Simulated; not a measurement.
# The gap of KSrBiWO6 (F-43m): a ladder of methods and an error budget

The study climbs from cheap functionals to G0W0 on KSrBiWO6 (F-43m) and then asks what each convergence step is worth.

Calculated with an electronic-structure code; density functionals, hybrids, G0W0, plane waves, PAW.

## (1) The structure

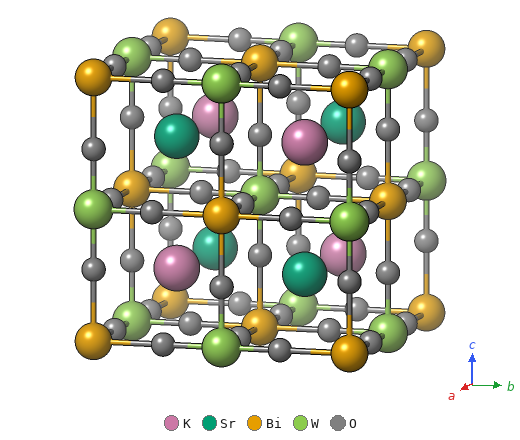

Start, viewed slightly off an axis; potassium pink, strontium teal, bismuth orange, tungsten green, oxygen grey. This picture shows the conventional cell, with its axes. Some periodic images of atoms are drawn too.

The start is the Materials Project's (PBE, PBE+U or r2SCAN) relaxed structure. Spin-orbit coupling is left out unless a step names it.

## (2) Relaxing the structure

Gaps follow bond lengths, so the structure is brought to rest first.

This step: DFT, PBE, plane waves, PAW; PAW set soft_1.

input.yaml reads:

```yaml
crystal:
  lattice:
    - [0.0, 4.27241772, 4.27241772]
    - [4.27241772, 0.0, 4.27241772]
    - [4.27241772, 4.27241772, 0.0]
  atoms:
    - { symbol: K, position: [0.25, 0.25, 0.25] }
    - { symbol: Sr, position: [0.75, 0.75, 0.75] }
    - { symbol: Bi, position: [0.0, 0.0, 0.0] }
    - { symbol: W, position: [0.5, 0.5, 0.5] }
    - { symbol: O, position: [0.72830462, 0.27169538, 0.27169538] }
    - { symbol: O, position: [0.27169538, 0.72830462, 0.72830462] }
    - { symbol: O, position: [0.72830462, 0.72830462, 0.27169538] }
    - { symbol: O, position: [0.27169538, 0.27169538, 0.72830462] }
    - { symbol: O, position: [0.27169538, 0.72830462, 0.27169538] }
    - { symbol: O, position: [0.72830462, 0.27169538, 0.72830462] }
kpoints:
  mp_grid: { grid: [4, 4, 4] }
hamiltonian:
  xc: pbe
  pseudopotentials: { kind: paw, paw: { folder: soft_1 } }
scf:
  occupations: { method: fermi_dirac, width: 0.02 }
relax:
  f_tol: 0.02
  max_steps: 60
```

Launch:

```console
dft run input.yaml --threads 2 --pin off --max-ram 92160MiB --backend cuda --events-out ev --progress --plain --runs-dir out --devices 1 --max-vram 13GiB
```

Numbers of over 12 decimals in the logs are rounded to 6 here.

Output:

```text
GPUs: using 1 of 1 available (devices: 1).
Engine: dft, x86_64-unknown-linux-gnu
Pseudopotentials: kind: paw
Pseudopotential: K, paw, valence charge 9, recommended cutoff 420 eV (normal), soft_1/K.paw
Pseudopotential: Sr, paw, valence charge 10, recommended cutoff 420 eV (normal), soft_1/Sr.paw
Pseudopotential: Bi, paw, valence charge 15, recommended cutoff 420 eV (normal), soft_1/Bi.paw
Pseudopotential: W, paw, valence charge 14, recommended cutoff 420 eV (normal), soft_1/W.paw
Pseudopotential: O, paw, valence charge 6, recommended cutoff 420 eV (normal), soft_1/O.paw
Functional definition: PBE
  parameter kappa = 0.804
  parameter beta = 0.066725
  exchange = pbe_x(kappa = kappa, mu = beta*pi^2/3)
  correlation = pbe_c(beta = beta)
device memory: the entry about to start is reckoned to put 2.6 GiB on a device that reports 40.4 GiB free (of which the cap on the GPU budget leaves the run 13.0 GiB)
GPU FFT provider: cuFFT
GPU libraries: cuBLAS 13.8.2, cuFFT 12.4.0, cuSOLVER 12.3.4
Crystal: 10 atoms, lattice volume = 155.974 Å³
Basis set: ecut = 420 eV, 3071 PW (Γ), exchange–correlation on 90×90×90 points (8 copies of the dense FFT grid, shifted against one another)
Bands: 52, of which v1, the nominal top of the filled ones, is band 42 counted from 1 (41 counted from 0)
Symmetry: 24 space group operations
Space group: F-43m (ITA 216), of the structure as read, at distance tolerance 5.4e-5 Å
k-points: 8 of 64 (time reversal used)
Non-local potential: K, projectors of the file, l = 0: 3, l = 1: 2, l = 2: 2
Non-local potential: Sr, projectors of the file, l = 0: 3, l = 1: 2, l = 2: 2
Non-local potential: Bi, projectors of the file, l = 0: 2, l = 1: 2, l = 2: 2, l = 3: 1
Non-local potential: W, projectors of the file, l = 0: 3, l = 1: 2, l = 2: 2, l = 3: 1
Non-local potential: O, projectors of the file, l = 0: 2, l = 1: 2, l = 2: 1
PAW form: soft (Blöchl's): semilocal exchange-correlation on the pseudo side does not see the compensation charge
PAW one-centre angular grid: K, 110 points (default); XC on 64 Gauss nodes
PAW one-centre angular grid: Sr, 110 points (default); XC on 64 Gauss nodes
PAW one-centre angular grid: Bi, 590 points (default); XC on 64 Gauss nodes
PAW one-centre angular grid: W, 590 points (default); XC on 64 Gauss nodes
PAW one-centre angular grid: O, 110 points (default); XC on 64 Gauss nodes
Initial density: superposition of atomic densities (chi_scale 0.1, normalization cell, long waves kept (reshape's long-wave potential 0.02 eV rms))
Initial wavefunctions: pseudopotential atomic-orbital guess
GPU buffer pool allocated for 91125 grid points (all kernels)
GPU transforms: local potential and band sums: pruned to the plane-wave sphere, on 45×45×45
[...]
SCF iter   7: F=—  HF=-31277.422916 eV  |F-HF|=—  |Δ(HF+E_count)|=   3.38e-5  Δρ=6.13e-5  dr2=1.12e-5  ethr=1.31e-7  ⟨swp⟩=2.0  Hψ=556  notcnv=0  defer=27
SCF iter   8: F=-31277.422915 eV  HF=-31277.422915 eV  |F-HF|=2.74e-7  |Δ(HF+E_count)|=   1.07e-6  Δρ=1.30e-5  dr2=5.06e-7  ethr=1.19e-8  ⟨swp⟩=4.4  Hψ=1286  notcnv=0
SCF 1 converged in 8 iterations: F = -31277.422915 eV  dr2 = 5.06e-7
[...]
relax step   1: F+E_penalty+E_count = -31277.42291465 eV  Δ(F+E_penalty+E_count) = +0.000e0 eV  max|allowed force component| = 5.963e-1 eV/Å  Δτ_max = 0.0000 Å  (8 SCF iters, dr2 threshold 1.00e-5 eV, accepted)
[...]
relax step   2: F+E_penalty+E_count = -31277.44940976 eV  Δ(F+E_penalty+E_count) = -2.650e-2 eV  max|allowed force component| = 1.468e-1 eV/Å  Δτ_max = 0.0193 Å  (5 SCF iters, dr2 threshold 2.22e-5 eV, accepted)
[...]
relax step   4: F+E_penalty+E_count = -31277.45104759 eV  Δ(F+E_penalty+E_count) = -2.210e-7 eV  max|allowed force component| = 3.521e-4 eV/Å  Δτ_max = 0.0000 Å  (4 SCF iters, accepted)
SCF converged after 4 iterations
Free energy (F): -31277.451048 eV
Harris-Foulkes:  -31277.451048 eV  (|F-HF|=3.38e-10)
Internal energy: -31277.451048 eV  (E = F + TS)
E sigma→0 (E₀):  -31277.451048 eV
Fermi energy:    9.544173 eV
--- Per-component energies (eV) ---
  E_band       = -530.806319
  E_kinetic    = 2159.991194
  E_local      = -5783.474830  (includes V_loc(G=0)·N_el)
  E_nonlocal   = 943.414106
  E_hartree    = 2079.867306
  E_xc         = -1160.916929
  E_vxc        = -1232.393814  (∫ρ·V_xc dr)
  E_paw        = -23682.609342  (= ΣΔE_a)
  E_vpaw       = -778.082778  (= ΣTr[D̂ρ^β])
  E_aug_tail   = 0.004832  (compensation charges beyond the density's cutoff)
  E_ewald      = -5833.727384
  E_smearing   = -0.000000  (= −TS)
  E_closure    = -0.000000  (closes the sum)
  Σ components = -31277.451048   (vs F -31277.451048, Δ=0.00e0)
--- Forces (eV/Å), atoms counted from 1 ---
  atom   1  K      0.00000000    -0.00000000    -0.00000000
  atom   2  Sr     0.00000000    -0.00000000     0.00000000
  atom   3  Bi    -0.00000000     0.00000000    -0.00000000
  atom   4  W      0.00000000    -0.00000000    -0.00000000
  atom   5  O     -0.00035212     0.00000000    -0.00000000
  atom   6  O      0.00035212    -0.00000000    -0.00000000
  atom   7  O      0.00000000    -0.00000000     0.00035212
  atom   8  O     -0.00000000     0.00000000    -0.00035212
  atom   9  O     -0.00000000    -0.00035212     0.00000000
  atom  10  O      0.00000000     0.00035212    -0.00000000
  max |Σ_I F_I| component: 3.65e-17 eV/Å
--- Relaxed structure (4 steps of the walk, 4 accepted, 0 SCFs on fresh bases) ---
  F+E_penalty+E_count = -31277.45104759 eV   max|allowed force component| = 3.521e-4 eV/Å
  atoms:
    - { symbol: K, position: [0.25, 0.25, 0.25] }
    - { symbol: Sr, position: [0.75, 0.75, 0.75] }
    - { symbol: Bi, position: [0, 0, 0] }
    - { symbol: W, position: [0.5, 0.5, 0.5] }
    - { symbol: O, position: [0.726478, 0.273522, 0.273522] }
    - { symbol: O, position: [0.273522, 0.726478, 0.726478] }
    - { symbol: O, position: [0.726478, 0.726478, 0.273522] }
    - { symbol: O, position: [0.273522, 0.273522, 0.726478] }
    - { symbol: O, position: [0.273522, 0.726478, 0.273522] }
    - { symbol: O, position: [0.726478, 0.273522, 0.726478] }
```

It took 12 s on 1 × NVIDIA H100 80GB HBM3 (shared by 6 runs) with 2 threads of AMD EPYC 7R13 (Zen 3), shared host; peak memory 0.99 GiB; 10 s of CPU time.

The steps of the relaxation:

| step | energy less that of the first step (eV) | largest force component (eV/Å) |
| --- | --- | --- |
| 1 | 0.0000 | 0.5963 |
| 2 | -0.0265 | 0.1468 |
| 3 | -0.0281 | 0.0003 |
| 4 | -0.0281 | 0.0004 |

The run keeps the 24 symmetry operations that it works with, so distortions that break them were not tested.

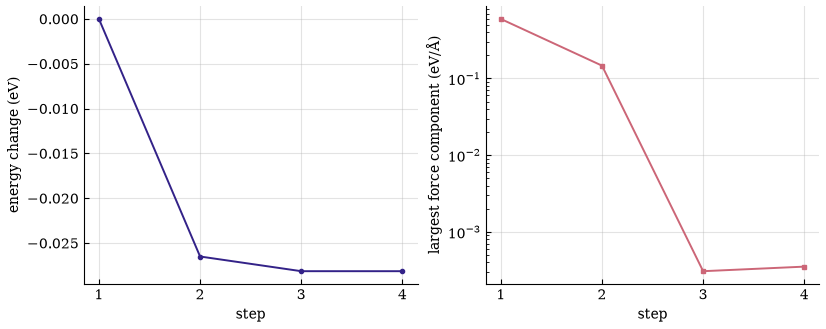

Energy and largest force along the relaxation.

The atoms that moved most (Å):

| atom | dx | dy | dz | length |
| --- | --- | --- | --- | --- |
| O8 | 0.000 | 0.000 | 0.016 | 0.016 |
| O5 | 0.016 | 0.000 | 0.000 | 0.016 |
| O9 | 0.000 | 0.016 | 0.000 | 0.016 |
| O7 | 0.000 | 0.000 | -0.016 | 0.016 |
| O10 | 0.000 | -0.016 | 0.000 | 0.016 |
| O6 | -0.016 | 0.000 | 0.000 | 0.016 |

## (3) PBE bands

Levels along a band path, at the cheap level, show where the edges lie and whether the meshes to come will hold them.

input.yaml reads:

```yaml
crystal:
  lattice:
    - [0.0, 4.27241772, 4.27241772]
    - [4.27241772, 0.0, 4.27241772]
    - [4.27241772, 4.27241772, 0.0]
  atoms:
    - { symbol: K, position: [0.25, 0.25, 0.25] }
    - { symbol: Sr, position: [0.75, 0.75, 0.75] }
    - { symbol: Bi, position: [0.0, 0.0, 0.0] }
    - { symbol: W, position: [0.5, 0.5, 0.5] }
    - { symbol: O, position: [0.7264775472, 0.2735224528, 0.2735224528] }
    - { symbol: O, position: [0.2735224528, 0.7264775472, 0.7264775472] }
    - { symbol: O, position: [0.7264775472, 0.7264775472, 0.2735224528] }
    - { symbol: O, position: [0.2735224528, 0.2735224528, 0.7264775472] }
    - { symbol: O, position: [0.2735224528, 0.7264775472, 0.2735224528] }
    - { symbol: O, position: [0.7264775472, 0.2735224528, 0.7264775472] }
kpoints:
  mp_grid: { grid: [6, 6, 6] }
  band_path:
    path:
      - [[0.0, 0.0, 0.0], [-0.5, -0.5, 0.0], [-0.375, -0.375, 0.25]]
      - [[-0.375, 0.0, 0.375], [0.0, 0.0, 0.0], [0.0, 0.0, 0.5], [-0.5, -0.25, 0.25], [-0.5, -0.5, 0.0]]
    npoints: 10
hamiltonian:
  xc: pbe
  pseudopotentials: { kind: paw, paw: { folder: soft_1 } }
scf:
  occupations: { method: fermi_dirac, width: 0.02 }
  n_extra_bands: 7
output:
  eigenvalues: true
  forces: true
  stress: true
  write_density: true
  write_potential: true
  elf: true
  volumetric_format: npy
```

Output:

```text
[...]
GPUs: using 1 of 1 available (devices: 1).
[...]
GPU FFT provider: cuFFT
GPU libraries: cuBLAS 13.8.2, cuFFT 12.4.0, cuSOLVER 12.3.4
Crystal: 10 atoms, lattice volume = 155.974 Å³
Basis set: ecut = 420 eV, 3071 PW (Γ), exchange–correlation on 90×90×90 points (8 copies of the dense FFT grid, shifted against one another)
Bands: 49, of which v1, the nominal top of the filled ones, is band 42 counted from 1 (41 counted from 0)
Symmetry: 24 space group operations
[...]
k-points: 16 of 216 (time reversal used)
[...]
GPU buffer pool allocated for 91125 grid points (all kernels)
[...]
SCF iter   1: F=—  HF=-31281.508958 eV  |F-HF|=—  |Δ(HF+E_count)|=         —  Δρ=7.13e-2  dr2=1.49e1  ethr=3.10e-3  ⟨swp⟩=11.1  Hψ=3896  notcnv=0
[...]
SCF iter   9: F=-31277.452541 eV  HF=-31277.452541 eV  |F-HF|=1.96e-8  |Δ(HF+E_count)|=   1.16e-7  Δρ=3.91e-6  dr2=3.36e-8  ethr=1.19e-10  ⟨swp⟩=20.0  Hψ=6997  notcnv=0
SCF 1 converged in 9 iterations: F = -31277.452541 eV  dr2 = 3.36e-8
[...]
NSCF: frozen V_eff on 62 k-points
SCF converged after 9 iterations
Free energy (F): -31277.452541 eV
[...]
Internal energy: -31277.452541 eV  (E = F + TS)
E sigma→0 (E₀):  -31277.452541 eV
Fermi energy:    9.544088 eV
[...]
--- Forces (eV/Å), atoms counted from 1 ---
  atom   1  K      0.00000000    -0.00000000    -0.00000000
  atom   2  Sr     0.00000000    -0.00000000    -0.00000000
  atom   3  Bi    -0.00000000     0.00000000    -0.00000000
  atom   4  W      0.00000000    -0.00000000     0.00000000
  atom   5  O     -0.00089972     0.00000000     0.00000000
  atom   6  O      0.00089972     0.00000000     0.00000000
  atom   7  O      0.00000000    -0.00000000     0.00089972
  atom   8  O     -0.00000000     0.00000000    -0.00089972
  atom   9  O     -0.00000000    -0.00089972     0.00000000
  atom  10  O      0.00000000     0.00089972    -0.00000000
  max |Σ_I F_I| component: 1.53e-17 eV/Å
--- Stress (GPa, compression-positive) ---
       -1.280853       0.000000      -0.000000
       -0.000000      -1.280853       0.000000
        0.000000       0.000000      -1.280853
  P = ⅓ Tr σ = -1.2809 GPa (-12.809 kbar)
--- Band table (eV; the first three rows and the last of 16) ---
  k-point 0: bands = [... 38 lower, 6.7911, 7.6684, 7.6684, 7.6684, 10.9414, 10.9414, 10.9414, 12.5853, ... 3 higher]
  k-point 1: bands = [... 38 lower, 7.4559, 7.5499, 7.5499, 7.6163, 10.8749, 11.0076, 11.0076, 12.5562, ... 3 higher]
  k-point 2: bands = [... 38 lower, 7.2770, 7.2770, 7.4926, 8.2101, 10.6752, 11.0545, 11.0545, 12.5553, ... 3 higher]
  k-point 15: bands = [... 38 lower, 6.9411, 7.1535, 7.3444, 7.4883, 10.9202, 11.3557, 11.6775, 12.7603, ... 3 higher]
```

It took 16 s on 1 × NVIDIA H100 80GB HBM3 (shared by 6 runs) with 2 threads; peak memory 1 GiB; 13 s of CPU time.

Numbers from this step:

| Item | Value |
| --- | --- |
| pressure | -1.281 GPa |
| filled bands | 42 |
| gap | 1.987 eV |
| valence top at | L |
| conduction bottom at | L |
| least direct gap | 1.987 eV |

The gap is direct, at (0.000, 0.000, 0.500).

Electronic bands along the path, in eV, zero at the top of the highest nominally filled band:

| point | band 39 | band 40 | band 41 | band 42 | band 43 | band 44 | band 45 | band 46 |
| --- | --- | --- | --- | --- | --- | --- | --- | --- |
| Γ | -1.76 | -0.88 | -0.88 | -0.88 | 2.39 | 2.39 | 2.39 | 4.03 |
| X | -1.91 | -1.58 | -1.58 | -0.92 | 2.22 | 3.13 | 3.13 | 4.82 |
| U | -1.52 | -1.43 | -1.25 | -1.07 | 2.31 | 2.85 | 3.02 | 4.35 |
| jump to K | -1.52 | -1.43 | -1.25 | -1.07 | 2.31 | 2.85 | 3.02 | 4.35 |
| Γ | -1.76 | -0.88 | -0.88 | -0.88 | 2.39 | 2.39 | 2.39 | 4.03 |
| L | -1.45 | -1.45 | -1.14 | 0.00 | 1.99 | 2.48 | 2.48 | 4.01 |
| W | -1.60 | -1.26 | -1.18 | -0.95 | 2.55 | 2.58 | 3.13 | 3.95 |
| X | -1.91 | -1.58 | -1.58 | -0.92 | 2.22 | 3.13 | 3.13 | 4.82 |

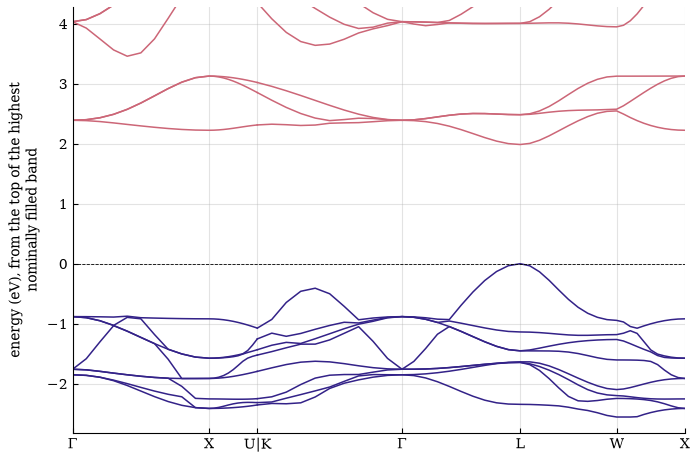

Electronic bands along the path; lines of filled and empty bands in two colours.

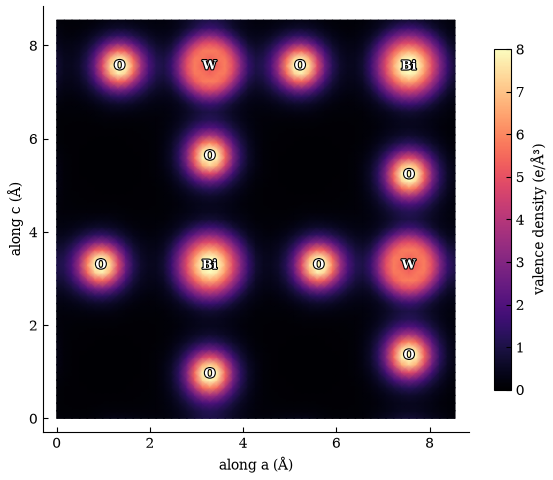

Valence density in the ac plane of the conventional cell at fractional y = 0.000, with atoms of Bi and W and O within 0.2 Å of it. It is the smooth field of the valence electrons, not physical close to the nuclei. The map starts off the cell's origin, so that atoms lie inside it.

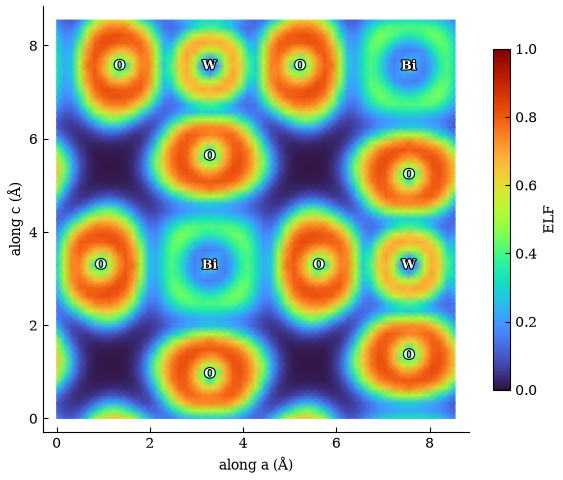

ELF in the ac plane of the conventional cell at fractional y = 0.000, with atoms of Bi and W and O within 0.2 Å of it. It is the smooth field of the valence electrons, not physical close to the nuclei. The map starts off the cell's origin, so that atoms lie inside it.

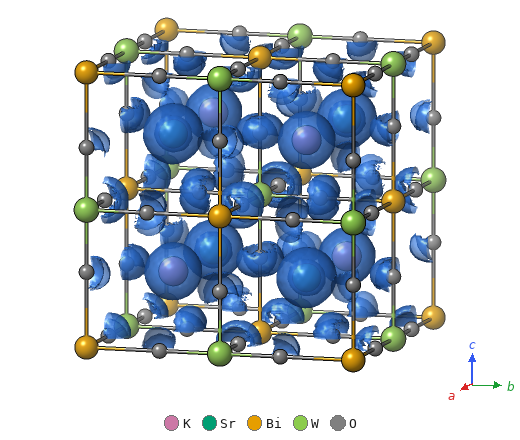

Surface of ELF = 0.8.

## (4) LDA

A second semilocal functional shows how much of the gap hangs on that choice alone.

This step: DFT, LDA, plane waves, PAW; PAW set soft_1.

input.yaml: that of step 3 with these lines changed.

```diff
@@ -20,10 +20,14 @@
     path:
-      - [[0.0, 0.0, 0.0], [-0.5, -0.5, 0.0], [-0.375, -0.375, 0.25]]
-      - [[-0.375, 0.0, 0.375], [0.0, 0.0, 0.0], [0.0, 0.0, 0.5], [-0.5, -0.25, 0.25], [-0.5, -0.5, 0.0]]
-    npoints: 10
+      - [0.0, 0.0, 0.0]
+      - [-0.5, -0.5, 0.0]
+      - [-0.375, -0.375, 0.25]
+      - [-0.375, 0.0, 0.375]
+      - [0.0, 0.0, 0.5]
+      - [-0.5, -0.25, 0.25]
+    npoints: 1
 hamiltonian:
-  xc: pbe
-  pseudopotentials: { kind: paw, paw: { folder: soft_1 } }
+  xc: lda
+  pseudopotentials: { kind: paw, paw: { folder: soft_1 }, xc_functional: pbe }
 scf:
-  occupations: { method: fermi_dirac, width: 0.02 }
+  occupations: { method: fixed }
   n_extra_bands: 7
@@ -33,5 +37 @@
   stress: true
-  write_density: true
-  write_potential: true
-  elf: true
-  volumetric_format: npy
```

Output:

```text
[...]
GPUs: using 1 of 1 available (devices: 1).
[...]
GPU FFT provider: cuFFT
GPU libraries: cuBLAS 13.8.2, cuFFT 12.4.0, cuSOLVER 12.3.4
Crystal: 10 atoms, lattice volume = 155.974 Å³
Basis set: ecut = 420 eV, 3071 PW (Γ)
Bands: 49, of which v1, the nominal top of the filled ones, is band 42 counted from 1 (41 counted from 0)
Symmetry: 24 space group operations
[...]
k-point 0: bands = [... 38 lower, 6.3742, 7.2688, 7.2688, 7.2688, 10.4351, 10.4351, 10.4351, 12.0348, ... 3 higher]
  k-point 1: bands = [... 38 lower, 7.0203, 7.1465, 7.1465, 7.2157, 10.3646, 10.5043, 10.5043, 11.9898, ... 3 higher]
  k-point 2: bands = [... 38 lower, 6.8659, 6.8659, 7.0893, 7.7696, 10.1559, 10.5536, 10.5536, 12.0676, ... 3 higher]
  k-point 15: bands = [... 38 lower, 6.5215, 6.7396, 6.9177, 7.0833, 10.4054, 10.8640, 11.2033, 12.2596, ... 3 higher]
[key lines of the parts left out:]
SCF converged after 10 iterations
Free energy (F): -30496.398686 eV
Fermi energy:    8.110292 eV
P = ⅓ Tr σ = -9.2865 GPa (-92.865 kbar)
```

Run time: 5.9 s. Hardware: 1 × NVIDIA H100 80GB HBM3 (shared by 6 runs) with 2 threads; peak memory 0.96 GiB.

Numbers from this step:

* pressure: -9.287 GPa
* gap: 1.903 eV
* valence top at: L
* conduction bottom at: L
* least direct gap: 1.903 eV

The gap stands −0.08 eV against PBE.

## (5) PBEsol

This step: DFT, PBEsol, plane waves, PAW; PAW set soft_1.

input.yaml: that of step 4 with these lines changed.

```diff
@@ -28,3 +28,3 @@
 hamiltonian:
-  xc: lda
+  xc: pbesol
   pseudopotentials: { kind: paw, paw: { folder: soft_1 }, xc_functional: pbe }
```

Output:

```text
[...]
GPUs: using 1 of 1 available (devices: 1).
[...]
GPU FFT provider: cuFFT
GPU libraries: cuBLAS 13.8.2, cuFFT 12.4.0, cuSOLVER 12.3.4
Crystal: 10 atoms, lattice volume = 155.974 Å³
Basis set: ecut = 420 eV, 3071 PW (Γ), exchange–correlation on 90×90×90 points (8 copies of the dense FFT grid, shifted against one another)
[...]
k-point 0: bands = [... 38 lower, 6.6327, 7.5233, 7.5233, 7.5233, 10.7378, 10.7378, 10.7378, 12.3648, ... 3 higher]
  k-point 1: bands = [... 38 lower, 7.2936, 7.4018, 7.4018, 7.4703, 10.6680, 10.8065, 10.8065, 12.3113, ... 3 higher]
  k-point 2: bands = [... 38 lower, 7.1228, 7.1228, 7.3442, 8.0515, 10.4591, 10.8540, 10.8540, 12.3500, ... 3 higher]
  k-point 15: bands = [... 38 lower, 6.7804, 6.9975, 7.1877, 7.3394, 10.7157, 11.1674, 11.5022, 12.5431, ... 3 higher]
[key lines of the parts left out:]
SCF converged after 10 iterations
Free energy (F): -30880.974411 eV
Fermi energy:    8.396223 eV
P = ⅓ Tr σ = -5.5172 GPa (-55.172 kbar)
```

Run time: 7.7 s. Hardware: 1 × NVIDIA H100 80GB HBM3 (shared by 6 runs) with 2 threads; peak memory 0.96 GiB; 6 s of CPU time.

Numbers from this step:

```
pressure             : -5.517 GPa
gap                  : 1.919 eV
valence top at       : L
conduction bottom at : L
least direct gap     : 1.919 eV
```

The gap stands −0.07 eV against PBE.

(Continued in part 2 of 4.)

[Paths, hosts, dates, memory and timing lines, banners, echoed tables and standing remarks are left out of the program output.]

[Logs are printed without paths, hosts, clocks, repeated set-up lines and the standing remarks that a program may print on its own settings, such as how far it seeks lower states.]

[Runs of the session that timed out or met a known fault of the program may be left out.]

[Cells called generated may have been cut or substituted from an entry of the Crystallography Open Database or the Materials Project.]

[Hosts, paths, dates, database ids (printed as entryN), source tags and the programs' standing remarks are cut or masked in the printed files.]
